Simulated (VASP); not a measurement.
# Density of states of VBiO₄

VBiO₄ in the tetragonal space group I4₁/a, a = 5.129 Å and c = 11.619 Å. Computed with r²SCAN in VASP (6 × 6 × 6 k-points). The curves are smoothed (Gaussian, σ = 0.1 eV). Projections count the spheres around the atoms, so they don't add up to the total; percentages are shares of the projected part. Zero is the top of the valence band.

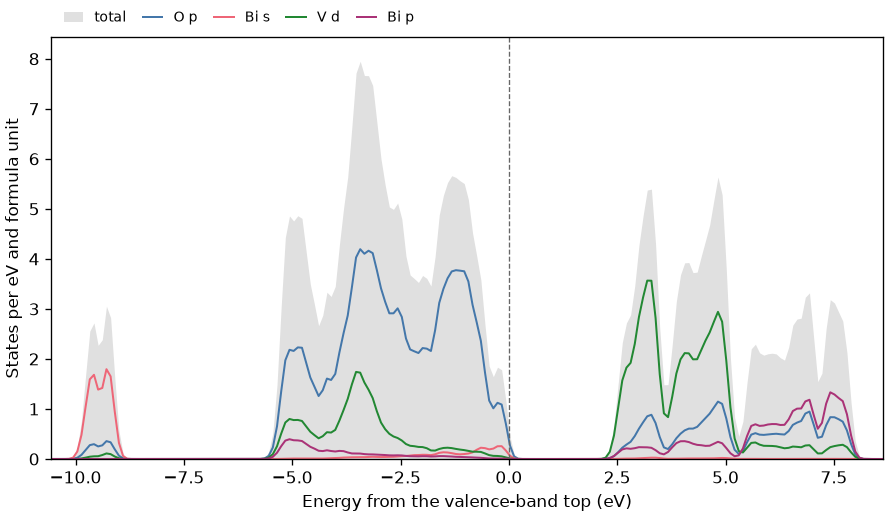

The uppermost 1 eV of the filled states is mostly O p (83 %). A gap of 2.4 eV follows; the lowest empty states (up to 1.5 eV above the edge) are mainly V d (74 %) with O p (16 %). The filled states in the plot form two groups, 3.5 eV from each other: 24 electrons per formula unit between −5.5 and 0.0 eV (O p leads) and 2 electrons per formula unit between −10.0 and −9.0 eV (Bi s leads). The tallest filled peak in the plot stands near −3.4 eV and is mostly O p (67 %) with V d (26 %).

r²SCAN as a rule gives too small a gap. Spin–orbit coupling is left out. It splits the 6p states of Bi by over 1 eV, which narrows such gaps, often by several tenths of an eV.

Measured cost: 4.4 min on 8 MPI ranks of Intel Xeon 6975P-C (Granite Rapids), shared host (VASP, SCF and DOS, r2SCAN, spin-polarised, VBiO4, 12 atoms, k-mesh 6×6×6, cutoff 520 eV).
